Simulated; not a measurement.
# SiF₂ (triplet): PBE, r2SCAN, PBE0, B3LYP, r2SCAN0 over vertical spin and charge gaps and displaced geometries, cc-pVDZ, part 2 of 3

Gaussian basis; cc-pVDZ, all electrons in the functionals. The steps go on from the part before.

## 16. PBE0, charge 0, triplet

Input file in.yaml:

```yaml
crystal:
  periodic: [false, false, false]
  atoms:
    - {symbol: F, position_ang: [0.000000, -0.371280, 1.337507]}
    - {symbol: Si, position_ang: [0.000000, 0.502304, 0.000000]}
    - {symbol: F, position_ang: [0.000000, -0.371280, -1.337507]}
basis:
  gaussian: {orbitals: cc-pVDZ}
magnetization: {spin_polarized: true, initial_magnetization: 2}
hamiltonian: {xc: {name: PBE0}}
output: {forces: true, orbitals: {seedname: orbitals}}
```

Started as:

```sh
dft run in.yaml --threads 1 --pin off --events-out ev --progress --plain --max-ram 2393MiB
```

The program printed:

```text
Functional definition: PBE0
  name "PBE0"
  cite "Adamo & Barone, J. Chem. Phys. 110, 6158 (1999) doi:10.1063/1.478522"
  cite "Perdew, Burke & Ernzerhof, Phys. Rev. Lett. 77, 3865 (1996) doi:10.1103/PhysRevLett.77.3865"
  parent pbe
  parameter a = 0.25
  parameter kappa = 0.804
  parameter beta = 0.06672455060314922
  exchange = (1 - a)*pbe_x(kappa = kappa, mu = beta*pi^2/3) + a*exact_x
  correlation = pbe_c(beta = beta)
443 factors; integrals over basis functions are off by at most 5.3e-4 eV
mean field evaluation 1: about -13299.5534 eV, gradient 2.6e1 eV
mean field evaluation 2: about -13296.0447 eV, gradient 4.2e1 eV
mean field evaluation 4: about -13301.7366 eV, gradient 2.4e-1 eV
mean field evaluation 8: about -13301.8265 eV, gradient 2.5e-2 eV
mean field evaluation 16: about -13301.8265 eV, gradient 1.3e-5 eV
mean field -13301.82647976 eV, -488.8331068294 hartree, gradient 1.1e-5 eV, S^2 2.001502; 0 other end points of the search recorded, 0 dependent functions left out
the calculation of the forces begins
reference -13301.82650008 eV, -488.8331075761 hartree; 17, 15 occupied and 29, 31 virtual orbitals, 443 factors
Total energy: -13301.82650008 eV, -488.8331075761 hartree
Atom 0 at     0.000000    -0.371280     1.337507 Å, force     0.000000    -0.999512     1.645260 eV/Å
Atom 1 at     0.000000     0.502304     0.000000 Å, force    -0.000000     1.999024     0.000000 eV/Å
Atom 2 at     0.000000    -0.371280    -1.337507 Å, force    -0.000000    -0.999512    -1.645260 eV/Å
Dipole moment:     0.000000     0.314860     0.000000 e Å
```

It took 1.9 s on 1 thread of Arm Neoverse V1, shared host.

From the report: ⟨S²⟩ of the determinant 2.002 (pure triplet: 2.00).

## 17. PBE0, charge 0, singlet

in.yaml: that of step 16 with these lines changed.

```diff
@@ -8,4 +8,4 @@
   gaussian: {orbitals: cc-pVDZ}
-magnetization: {spin_polarized: true, initial_magnetization: 2}
+magnetization: {spin_polarized: true, initial_magnetization: 0}
 hamiltonian: {xc: {name: PBE0}}
-output: {forces: true, orbitals: {seedname: orbitals}}
+output: {orbitals: {seedname: orbitals}}
```

Launched as before.

The program printed (excerpt; [...] marks lines left out):

```text
Functional definition: PBE0
  name "PBE0"
  cite "Adamo & Barone, J. Chem. Phys. 110, 6158 (1999) doi:10.1063/1.478522"
  cite "Perdew, Burke & Ernzerhof, Phys. Rev. Lett. 77, 3865 (1996) doi:10.1103/PhysRevLett.77.3865"
  parent pbe
[...]
443 factors; integrals over basis functions are off by at most 5.3e-4 eV
[...]
mean field -13304.67063464 eV, -488.9376275935 hartree, gradient 6.2e-5 eV, S^2 0.000000; 1 other end points of the search recorded, 0 dependent functions left out
reference -13304.67065156 eV, -488.9376282151 hartree; 16, 16 occupied and 30, 30 virtual orbitals, 443 factors
Total energy: -13304.67065156 eV, -488.9376282151 hartree
```

It took 1.7 s on 1 thread of Arm Neoverse V1, shared host.

From the report: ⟨S²⟩ of the determinant 0.000 (pure singlet: 0.00).

From charge 0, triplet: -65.6 kcal/mol.

## 18. PBE0, charge 0, quintet

in.yaml: that of step 17 with these lines changed.

```diff
@@ -8,3 +8,3 @@
   gaussian: {orbitals: cc-pVDZ}
-magnetization: {spin_polarized: true, initial_magnetization: 0}
+magnetization: {spin_polarized: true, initial_magnetization: 4}
 hamiltonian: {xc: {name: PBE0}}
```

Same command.

The program printed (excerpt; [...] marks lines left out):

```text
Functional definition: PBE0
  name "PBE0"
  cite "Adamo & Barone, J. Chem. Phys. 110, 6158 (1999) doi:10.1063/1.478522"
  cite "Perdew, Burke & Ernzerhof, Phys. Rev. Lett. 77, 3865 (1996) doi:10.1103/PhysRevLett.77.3865"
  parent pbe
[...]
443 factors; integrals over basis functions are off by at most 5.3e-4 eV
[...]
mean field -13291.31617711 eV, -488.4468603313 hartree, gradient 3.4e-6 eV, S^2 6.004649; 3 other end points of the search recorded, 0 dependent functions left out
reference -13291.31619904 eV, -488.4468611370 hartree; 18, 14 occupied and 28, 32 virtual orbitals, 443 factors
Total energy: -13291.31619904 eV, -488.4468611370 hartree
```

Run time: 3.2 s. Hardware: 1 thread of Arm Neoverse V1, shared host.

From the report: ⟨S²⟩ of the determinant 6.005 (pure quintet: 6.00).

From charge 0, triplet: +242.4 kcal/mol.

## 19. PBE0, charge 1, doublet

in.yaml: that of step 18 with these lines changed.

```diff
@@ -8,3 +8,4 @@
   gaussian: {orbitals: cc-pVDZ}
-magnetization: {spin_polarized: true, initial_magnetization: 4}
+total_charge: 1
+magnetization: {spin_polarized: true, initial_magnetization: 1}
 hamiltonian: {xc: {name: PBE0}}
```

Same command.

The program printed (excerpt; [...] marks lines left out):

```text
Functional definition: PBE0
  name "PBE0"
  cite "Adamo & Barone, J. Chem. Phys. 110, 6158 (1999) doi:10.1063/1.478522"
  cite "Perdew, Burke & Ernzerhof, Phys. Rev. Lett. 77, 3865 (1996) doi:10.1103/PhysRevLett.77.3865"
  parent pbe
[...]
443 factors; integrals over basis functions are off by at most 5.3e-4 eV
[...]
mean field -13294.11061134 eV, -488.5495538948 hartree, gradient 1.8e-5 eV, S^2 0.752862; 0 other end points of the search recorded, 0 dependent functions left out
reference -13294.11062962 eV, -488.5495545667 hartree; 16, 15 occupied and 30, 31 virtual orbitals, 443 factors
Total energy: -13294.11062962 eV, -488.5495545667 hartree
```

Run time: 1.6 s. Hardware: 1 thread of Arm Neoverse V1, shared host.

From the report: ⟨S²⟩ of the determinant 0.753 (pure doublet: 0.75).

From charge 0, triplet: +177.9 kcal/mol.

Orbitals, density, ELF and potential are computed afterwards from the orbital file.

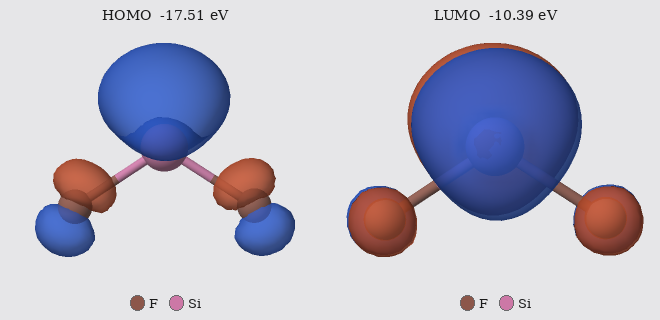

Frontier orbitals at PBE0/cc-pVDZ (alpha spin); each surface holds 70 % of the orbital's density, blue and red mark the sign.

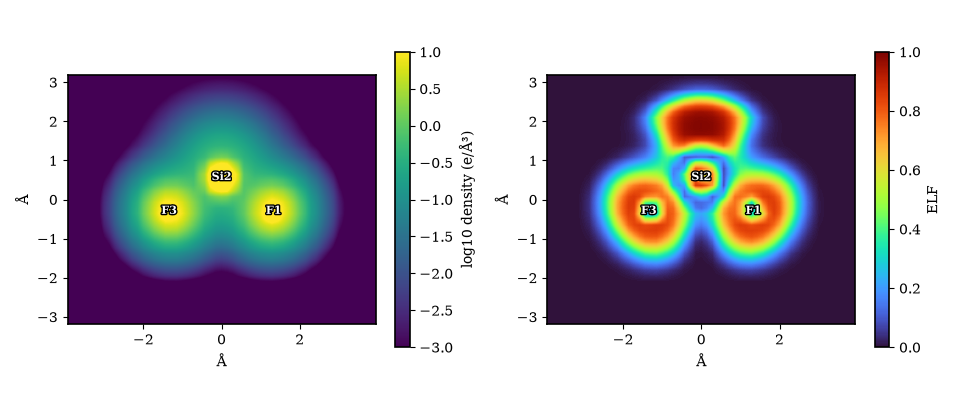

Density (left) and ELF (right) in a plane through or near 3 of the atoms.

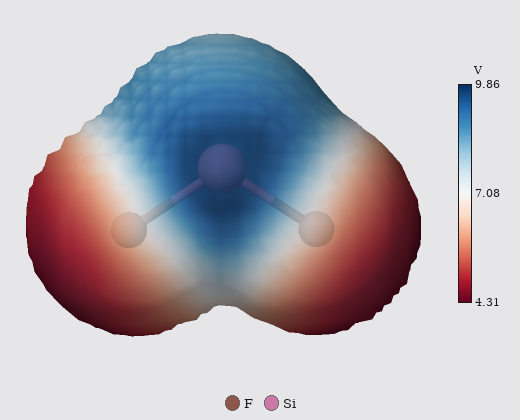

The potential that a unit positive charge feels on the 0.002 e/bohr³ surface, from 4.31 V near F3 to 9.86 V near Si2.

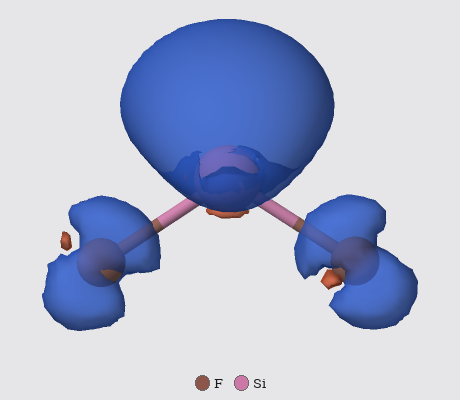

Spin density at ±0.03 e/Å³ (alpha excess blue, beta excess red).

## 20. PBE0, charge 1, quartet

in.yaml: that of step 19 with these lines changed.

```diff
@@ -9,4 +9,4 @@
 total_charge: 1
-magnetization: {spin_polarized: true, initial_magnetization: 1}
+magnetization: {spin_polarized: true, initial_magnetization: 3}
 hamiltonian: {xc: {name: PBE0}}
-output: {orbitals: {seedname: orbitals}}
+output: {forces: true, orbitals: {seedname: orbitals}}
```

Same command.

The program printed:

```text
Functional definition: PBE0
  name "PBE0"
  cite "Adamo & Barone, J. Chem. Phys. 110, 6158 (1999) doi:10.1063/1.478522"
  cite "Perdew, Burke & Ernzerhof, Phys. Rev. Lett. 77, 3865 (1996) doi:10.1103/PhysRevLett.77.3865"
  parent pbe
  parameter a = 0.25
  parameter kappa = 0.804
  parameter beta = 0.06672455060314922
  exchange = (1 - a)*pbe_x(kappa = kappa, mu = beta*pi^2/3) + a*exact_x
  correlation = pbe_c(beta = beta)
443 factors; integrals over basis functions are off by at most 5.3e-4 eV
mean field evaluation 1: about -13281.4509 eV, gradient 4.0e1 eV
mean field evaluation 2: about -13276.4297 eV, gradient 5.6e1 eV
mean field evaluation 4: about -13286.5315 eV, gradient 4.6e-1 eV
mean field evaluation 8: about -13286.6182 eV, gradient 6.6e-2 eV
mean field evaluation 16: about -13286.6185 eV, gradient 1.5e-4 eV
mean field evaluation 32: about -13286.5060 eV, gradient 1.2e0 eV
mean field -13286.61850186 eV, -488.2742239497 hartree, gradient 3.4e-6 eV, S^2 3.759836; 2 other end points of the search recorded, 0 dependent functions left out
the calculation of the forces begins
reference -13286.61852298 eV, -488.2742247261 hartree; 17, 14 occupied and 29, 32 virtual orbitals, 443 factors
Total energy: -13286.61852298 eV, -488.2742247261 hartree
Atom 0 at     0.000000    -0.371280     1.337507 Å, force     0.000000    -3.358734     3.550545 eV/Å
Atom 1 at     0.000000     0.502304     0.000000 Å, force    -0.000000     6.717468    -0.000000 eV/Å
Atom 2 at     0.000000    -0.371280    -1.337507 Å, force     0.000000    -3.358734    -3.550545 eV/Å
Dipole moment:     0.000000     0.300946     0.000000 e Å
```

It took 3.3 s on 1 thread of Arm Neoverse V1, shared host.

From the report: ⟨S²⟩ of the determinant 3.760 (pure quartet: 3.75).

From charge 0, triplet: +350.7 kcal/mol.

## 21. PBE0, displaced geometry v1

Input file in.yaml:

```yaml
crystal:
  periodic: [false, false, false]
  atoms:
    - {symbol: F, position_ang: [-0.013196, -0.376830, 1.357705]}
    - {symbol: Si, position_ang: [-0.014029, 0.480612, 0.009045]}
    - {symbol: F, position_ang: [0.033935, -0.333662, -1.371076]}
basis:
  gaussian: {orbitals: cc-pVDZ}
magnetization: {spin_polarized: true, initial_magnetization: 2}
hamiltonian: {xc: {name: PBE0}}
output: {forces: true, orbitals: {seedname: orbitals}}
```

The command is unchanged.

The program printed:

```text
Functional definition: PBE0
  name "PBE0"
  cite "Adamo & Barone, J. Chem. Phys. 110, 6158 (1999) doi:10.1063/1.478522"
  cite "Perdew, Burke & Ernzerhof, Phys. Rev. Lett. 77, 3865 (1996) doi:10.1103/PhysRevLett.77.3865"
  parent pbe
  parameter a = 0.25
  parameter kappa = 0.804
  parameter beta = 0.06672455060314922
  exchange = (1 - a)*pbe_x(kappa = kappa, mu = beta*pi^2/3) + a*exact_x
  correlation = pbe_c(beta = beta)
443 factors; integrals over basis functions are off by at most 5.8e-4 eV
mean field evaluation 1: about -13299.5879 eV, gradient 2.6e1 eV
mean field evaluation 2: about -13296.1182 eV, gradient 4.2e1 eV
mean field evaluation 4: about -13301.7469 eV, gradient 2.7e-1 eV
mean field evaluation 8: about -13301.8373 eV, gradient 1.5e-2 eV
mean field evaluation 16: about -13301.8373 eV, gradient 6.9e-5 eV
mean field -13301.83732812 eV, -488.8335054993 hartree, gradient 6.9e-5 eV, S^2 2.001553; 0 other end points of the search recorded, 0 dependent functions left out
the calculation of the forces begins
reference -13301.83734860 eV, -488.8335062517 hartree; 17, 15 occupied and 29, 31 virtual orbitals, 443 factors
Total energy: -13301.83734860 eV, -488.8335062517 hartree
Atom 0 at    -0.013196    -0.376830     1.357705 Å, force     0.003396    -1.073576     1.555873 eV/Å
Atom 1 at    -0.014029     0.480612     0.009045 Å, force    -0.055131     1.993937    -0.135723 eV/Å
Atom 2 at     0.033935    -0.333662    -1.371076 Å, force     0.051735    -0.920361    -1.420150 eV/Å
Dipole moment:    -0.008420     0.286723     0.008241 e Å
```

Wall time 1.7 s (1 thread of Arm Neoverse V1, shared host).

From the report: ⟨S²⟩ of the determinant 2.002 (pure triplet: 2.00).

From charge 0, triplet: -0.3 kcal/mol.

## 22. PBE0, displaced geometry v2

Input file in.yaml:

```yaml
crystal:
  periodic: [false, false, false]
  atoms:
    - {symbol: F, position_ang: [0.095445, -0.367925, 1.331598]}
    - {symbol: Si, position_ang: [-0.069429, 0.514033, 0.005685]}
    - {symbol: F, position_ang: [0.007192, -0.391975, -1.340002]}
basis:
  gaussian: {orbitals: cc-pVDZ}
magnetization: {spin_polarized: true, initial_magnetization: 2}
hamiltonian: {xc: {name: PBE0}}
output: {orbitals: {seedname: orbitals}}
```

Launched as before.

The program printed (excerpt; [...] marks lines left out):

```text
Functional definition: PBE0
  name "PBE0"
  cite "Adamo & Barone, J. Chem. Phys. 110, 6158 (1999) doi:10.1063/1.478522"
  cite "Perdew, Burke & Ernzerhof, Phys. Rev. Lett. 77, 3865 (1996) doi:10.1103/PhysRevLett.77.3865"
  parent pbe
[...]
443 factors; integrals over basis functions are off by at most 6.0e-4 eV
[...]
mean field -13301.86548860 eV, -488.8345403777 hartree, gradient 1.6e-5 eV, S^2 2.001552; 0 other end points of the search recorded, 0 dependent functions left out
reference -13301.86550877 eV, -488.8345411191 hartree; 17, 15 occupied and 29, 31 virtual orbitals, 443 factors
Total energy: -13301.86550877 eV, -488.8345411191 hartree
```

Wall time 1.3 s (1 thread of Arm Neoverse V1, shared host).

From the report: ⟨S²⟩ of the determinant 2.002 (pure triplet: 2.00).

From charge 0, triplet: -0.9 kcal/mol.

## 23. B3LYP, charge 0, triplet

Input file in.yaml:

```yaml
crystal:
  periodic: [false, false, false]
  atoms:
    - {symbol: F, position_ang: [0.000000, -0.371280, 1.337507]}
    - {symbol: Si, position_ang: [0.000000, 0.502304, 0.000000]}
    - {symbol: F, position_ang: [0.000000, -0.371280, -1.337507]}
basis:
  gaussian: {orbitals: cc-pVDZ}
magnetization: {spin_polarized: true, initial_magnetization: 2}
hamiltonian: {xc: {name: B3LYP}}
```

Same command.

The program printed (excerpt; [...] marks lines left out):

```text
Functional definition: B3LYP
  name "B3LYP"
  cite "Stephens, Devlin, Chabalowski & Frisch, J. Phys. Chem. 98, 11623 (1994) doi:10.1021/j100096a001"
  cite "Becke, Phys. Rev. A 38, 3098 (1988) doi:10.1103/PhysRevA.38.3098"
  cite "Lee, Yang & Parr, Phys. Rev. B 37, 785 (1988) doi:10.1103/PhysRevB.37.785"
  cite "Vosko, Wilk & Nusair, Can. J. Phys. 58, 1200 (1980) doi:10.1139/p80-159"
[...]
443 factors; integrals over basis functions are off by at most 5.3e-4 eV
[...]
mean field -13310.61349850 eV, -489.1560238121 hartree, gradient 1.2e-5 eV, S^2 2.001477; 0 other end points of the search recorded, 0 dependent functions left out
reference -13310.61366140 eV, -489.1560297984 hartree; 17, 15 occupied and 29, 31 virtual orbitals, 443 factors
Total energy: -13310.61366140 eV, -489.1560297984 hartree
```

Run time: 1.7 s. Hardware: 1 thread of Arm Neoverse V1, shared host.

From the report: ⟨S²⟩ of the determinant 2.001 (pure triplet: 2.00).

## 24. B3LYP, charge 0, singlet

in.yaml: that of step 23 with these lines changed.

```diff
@@ -8,3 +8,3 @@
   gaussian: {orbitals: cc-pVDZ}
-magnetization: {spin_polarized: true, initial_magnetization: 2}
+magnetization: {spin_polarized: true, initial_magnetization: 0}
 hamiltonian: {xc: {name: B3LYP}}
```

Launched as before.

The program printed (excerpt; [...] marks lines left out):

```text
Functional definition: B3LYP
  name "B3LYP"
  cite "Stephens, Devlin, Chabalowski & Frisch, J. Phys. Chem. 98, 11623 (1994) doi:10.1021/j100096a001"
  cite "Becke, Phys. Rev. A 38, 3098 (1988) doi:10.1103/PhysRevA.38.3098"
  cite "Lee, Yang & Parr, Phys. Rev. B 37, 785 (1988) doi:10.1103/PhysRevB.37.785"
  cite "Vosko, Wilk & Nusair, Can. J. Phys. 58, 1200 (1980) doi:10.1139/p80-159"
[...]
443 factors; integrals over basis functions are off by at most 5.3e-4 eV
[...]
mean field -13313.68464584 eV, -489.2688863949 hartree, gradient 1.4e-5 eV, S^2 0.000000; 0 other end points of the search recorded, 0 dependent functions left out
reference -13313.68480403 eV, -489.2688922084 hartree; 16, 16 occupied and 30, 30 virtual orbitals, 443 factors
Total energy: -13313.68480403 eV, -489.2688922084 hartree
```

It took 1.5 s on 1 thread of Arm Neoverse V1, shared host.

From the report: ⟨S²⟩ of the determinant 0.000 (pure singlet: 0.00).

From charge 0, triplet: -70.8 kcal/mol.

## 25. B3LYP, charge 0, quintet

in.yaml: that of step 24 with these lines changed.

```diff
@@ -8,3 +8,3 @@
   gaussian: {orbitals: cc-pVDZ}
-magnetization: {spin_polarized: true, initial_magnetization: 0}
+magnetization: {spin_polarized: true, initial_magnetization: 4}
 hamiltonian: {xc: {name: B3LYP}}
```

Same command.

The program printed (excerpt; [...] marks lines left out):

```text
Functional definition: B3LYP
  name "B3LYP"
  cite "Stephens, Devlin, Chabalowski & Frisch, J. Phys. Chem. 98, 11623 (1994) doi:10.1021/j100096a001"
  cite "Becke, Phys. Rev. A 38, 3098 (1988) doi:10.1103/PhysRevA.38.3098"
  cite "Lee, Yang & Parr, Phys. Rev. B 37, 785 (1988) doi:10.1103/PhysRevB.37.785"
  cite "Vosko, Wilk & Nusair, Can. J. Phys. 58, 1200 (1980) doi:10.1139/p80-159"
[...]
443 factors; integrals over basis functions are off by at most 5.3e-4 eV
[...]
mean field -13300.05340706 eV, -488.7679476093 hartree, gradient 3.3e-6 eV, S^2 6.004430; 6 other end points of the search recorded, 0 dependent functions left out
reference -13300.05357707 eV, -488.7679538574 hartree; 18, 14 occupied and 28, 32 virtual orbitals, 443 factors
Total energy: -13300.05357707 eV, -488.7679538574 hartree
```

Run time: 4.3 s. Hardware: 1 thread of Arm Neoverse V1, shared host.

From the report: ⟨S²⟩ of the determinant 6.004 (pure quintet: 6.00).

From charge 0, triplet: +243.5 kcal/mol.

## 26. B3LYP, charge 1, doublet

in.yaml: that of step 25 with these lines changed.

```diff
@@ -8,3 +8,4 @@
   gaussian: {orbitals: cc-pVDZ}
-magnetization: {spin_polarized: true, initial_magnetization: 4}
+total_charge: 1
+magnetization: {spin_polarized: true, initial_magnetization: 1}
 hamiltonian: {xc: {name: B3LYP}}
```

Same command.

The program printed (excerpt; [...] marks lines left out):

```text
Functional definition: B3LYP
  name "B3LYP"
  cite "Stephens, Devlin, Chabalowski & Frisch, J. Phys. Chem. 98, 11623 (1994) doi:10.1021/j100096a001"
  cite "Becke, Phys. Rev. A 38, 3098 (1988) doi:10.1103/PhysRevA.38.3098"
  cite "Lee, Yang & Parr, Phys. Rev. B 37, 785 (1988) doi:10.1103/PhysRevB.37.785"
  cite "Vosko, Wilk & Nusair, Can. J. Phys. 58, 1200 (1980) doi:10.1139/p80-159"
[...]
443 factors; integrals over basis functions are off by at most 5.3e-4 eV
[...]
mean field -13303.04416993 eV, -488.8778561176 hartree, gradient 2.6e-5 eV, S^2 0.752348; 0 other end points of the search recorded, 0 dependent functions left out
reference -13303.04432588 eV, -488.8778618489 hartree; 16, 15 occupied and 30, 31 virtual orbitals, 443 factors
Total energy: -13303.04432588 eV, -488.8778618489 hartree
```

Wall time 1.6 s (1 thread of Arm Neoverse V1, shared host).

From the report: ⟨S²⟩ of the determinant 0.752 (pure doublet: 0.75).

From charge 0, triplet: +174.6 kcal/mol.

## 27. B3LYP, charge 1, quartet

in.yaml: that of step 26 with these lines changed.

```diff
@@ -9,3 +9,3 @@
 total_charge: 1
-magnetization: {spin_polarized: true, initial_magnetization: 1}
+magnetization: {spin_polarized: true, initial_magnetization: 3}
 hamiltonian: {xc: {name: B3LYP}}
```

Launched as before.

The program printed (excerpt; [...] marks lines left out):

```text
Functional definition: B3LYP
  name "B3LYP"
  cite "Stephens, Devlin, Chabalowski & Frisch, J. Phys. Chem. 98, 11623 (1994) doi:10.1021/j100096a001"
  cite "Becke, Phys. Rev. A 38, 3098 (1988) doi:10.1103/PhysRevA.38.3098"
  cite "Lee, Yang & Parr, Phys. Rev. B 37, 785 (1988) doi:10.1103/PhysRevB.37.785"
  cite "Vosko, Wilk & Nusair, Can. J. Phys. 58, 1200 (1980) doi:10.1139/p80-159"
[...]
443 factors; integrals over basis functions are off by at most 5.3e-4 eV
[...]
mean field -13295.48296567 eV, -488.5999869865 hartree, gradient 1.6e-6 eV, S^2 3.758345; 2 other end points of the search recorded, 0 dependent functions left out
reference -13295.48312911 eV, -488.5999929926 hartree; 17, 14 occupied and 29, 32 virtual orbitals, 443 factors
Total energy: -13295.48312911 eV, -488.5999929926 hartree
```

Run time: 3.2 s. Hardware: 1 thread of Arm Neoverse V1, shared host.

From the report: ⟨S²⟩ of the determinant 3.758 (pure quartet: 3.75).

From charge 0, triplet: +348.9 kcal/mol.

## 28. B3LYP, displaced geometry v1

Input file in.yaml:

```yaml
crystal:
  periodic: [false, false, false]
  atoms:
    - {symbol: F, position_ang: [-0.013196, -0.376830, 1.357705]}
    - {symbol: Si, position_ang: [-0.014029, 0.480612, 0.009045]}
    - {symbol: F, position_ang: [0.033935, -0.333662, -1.371076]}
basis:
  gaussian: {orbitals: cc-pVDZ}
magnetization: {spin_polarized: true, initial_magnetization: 2}
hamiltonian: {xc: {name: B3LYP}}
```

Same command.

The program printed (excerpt; [...] marks lines left out):

```text
Functional definition: B3LYP
  name "B3LYP"
  cite "Stephens, Devlin, Chabalowski & Frisch, J. Phys. Chem. 98, 11623 (1994) doi:10.1021/j100096a001"
  cite "Becke, Phys. Rev. A 38, 3098 (1988) doi:10.1103/PhysRevA.38.3098"
  cite "Lee, Yang & Parr, Phys. Rev. B 37, 785 (1988) doi:10.1103/PhysRevB.37.785"
  cite "Vosko, Wilk & Nusair, Can. J. Phys. 58, 1200 (1980) doi:10.1139/p80-159"
[...]
443 factors; integrals over basis functions are off by at most 5.8e-4 eV
[...]
mean field -13310.62622214 eV, -489.1564913972 hartree, gradient 1.3e-5 eV, S^2 2.001511; 0 other end points of the search recorded, 0 dependent functions left out
reference -13310.62638633 eV, -489.1564974311 hartree; 17, 15 occupied and 29, 31 virtual orbitals, 443 factors
Total energy: -13310.62638633 eV, -489.1564974311 hartree
```

Run time: 1.6 s. Hardware: 1 thread of Arm Neoverse V1, shared host.

From the report: ⟨S²⟩ of the determinant 2.002 (pure triplet: 2.00).

From charge 0, triplet: -0.3 kcal/mol.

## 29. B3LYP, displaced geometry v2

Input file in.yaml:

```yaml
crystal:
  periodic: [false, false, false]
  atoms:
    - {symbol: F, position_ang: [0.095445, -0.367925, 1.331598]}
    - {symbol: Si, position_ang: [-0.069429, 0.514033, 0.005685]}
    - {symbol: F, position_ang: [0.007192, -0.391975, -1.340002]}
basis:
  gaussian: {orbitals: cc-pVDZ}
magnetization: {spin_polarized: true, initial_magnetization: 2}
hamiltonian: {xc: {name: B3LYP}}
```

Same command.

The program printed (excerpt; [...] marks lines left out):

```text
Functional definition: B3LYP
  name "B3LYP"
  cite "Stephens, Devlin, Chabalowski & Frisch, J. Phys. Chem. 98, 11623 (1994) doi:10.1021/j100096a001"
  cite "Becke, Phys. Rev. A 38, 3098 (1988) doi:10.1103/PhysRevA.38.3098"
  cite "Lee, Yang & Parr, Phys. Rev. B 37, 785 (1988) doi:10.1103/PhysRevB.37.785"
  cite "Vosko, Wilk & Nusair, Can. J. Phys. 58, 1200 (1980) doi:10.1139/p80-159"
[...]
443 factors; integrals over basis functions are off by at most 6.0e-4 eV
[...]
mean field -13310.65686510 eV, -489.1576175052 hartree, gradient 5.8e-5 eV, S^2 2.001535; 0 other end points of the search recorded, 0 dependent functions left out
reference -13310.65702708 eV, -489.1576234580 hartree; 17, 15 occupied and 29, 31 virtual orbitals, 443 factors
Total energy: -13310.65702708 eV, -489.1576234580 hartree
```

Run time: 1.4 s. Hardware: 1 thread of Arm Neoverse V1, shared host.

From the report: ⟨S²⟩ of the determinant 2.002 (pure triplet: 2.00).

From charge 0, triplet: -1.0 kcal/mol.

(Continued in part 3 of 3.)
